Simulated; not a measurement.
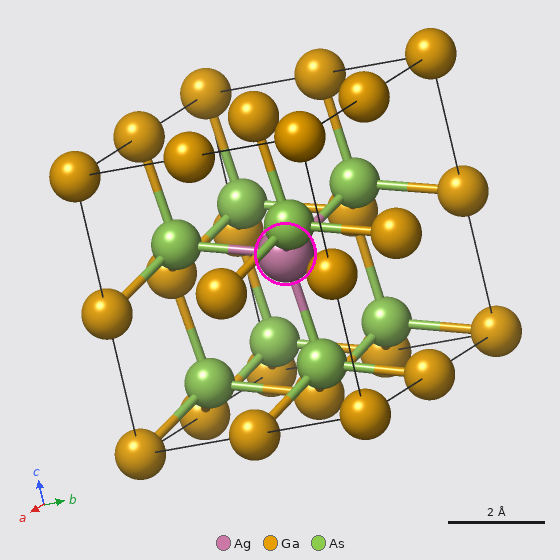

The figure gives a ball-and-stick picture of the atoms, viewed slightly off an axis. The supercell is drawn as a box. The host is GaAs, in a cell of 16 sites, and the cell carries a charge of -1. A ring marks the defect's site.

### Where does the cell differ from the host, and how?

Silver on a gallium site (a substitutional impurity). It is bonded to four As in a tetrahedral arrangement at about 2.4 Å.

Theory: DFT LDA, scalar-relativistic, plane waves, PAW. Numerical settings: a kinetic-energy cutoff of 420 eV, 3×3×3 k-mesh, Gaussian smearing of 0.02 eV, collinear spins.

### Is there a net spin in the supercell?

Yes, a net moment of 0.4 μB per cell in this solution, though bands are partly filled on the k-mesh, so it needn't be a moment of the defect.

The atoms were relaxed in the host's cell with DFT LDA, scalar-relativistic, plane waves, PAW.

Timing: the LDA relaxation behind this (16 atoms in its input) needed 1.9 min of wall time on 4 threads of Intel Xeon 6975P-C (Granite Rapids), with a peak memory of 1.9 GiB. The machine was shared with other jobs. The program was a development build.
